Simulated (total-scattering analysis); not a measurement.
# G(r) of glassy 94SiO₂–6Al₂O₃ (mol %)

The sample is glassy 94SiO₂–6Al₂O₃ (mol %) at 300 K, 303 atoms in a periodic box. The method: classical molecular dynamics, Morse and Coulomb pair potential with partial charges (Pedone, Malavasi, Menziani, Cormack and Segre, J. Phys. Chem. B 110, 11780 (2006)). The density is 2.42 g/cm³. All curves are averages over 8.0 ps. How it was made: 303 atoms placed at random at 2.24 g/cm³, melted at 3500 K for 8 ps, cooled at 200 K/ps. So fast a quench leaves no time for crystals.

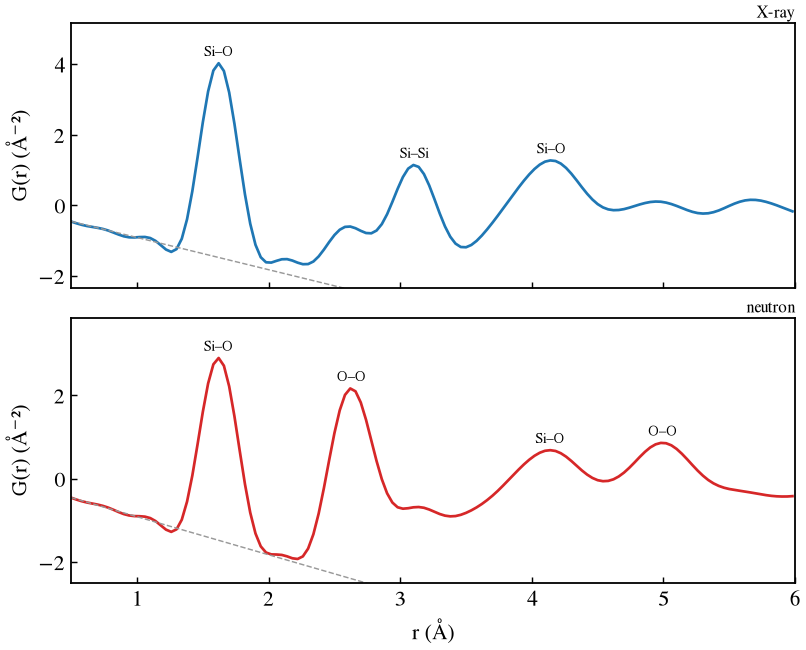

In the X-ray curve the peak at 1.62 Å comes mainly from Si–O pairs, that at 3.11 Å from Si–Si pairs and that at 4.15 Å from Si–O pairs. In the neutron curve the peak at 1.62 Å comes mainly from Si–O pairs, that at 2.63 Å from O–O pairs, that at 4.14 Å from Si–O pairs and that at 4.99 Å from O–O pairs. X-rays bring out Si–Si (18 % of their weight at Q = 0, 6 % for neutrons), neutrons O–O (54 % against 28 %). The dashed line is −4πρ₀r, with 0.0727 atoms per Å³; G(r) runs along it at small r, where there are no pairs. The curves include the broadening of a measurement up to Q = 18 Å⁻¹ with a Lorch window.

Values given without a source come from calculations.

The run (LAMMPS, dynamics of 19628 steps in all, Al12Si91O200, 303 atoms) took 34 s on 1 thread of Arm Neoverse V1, shared host.
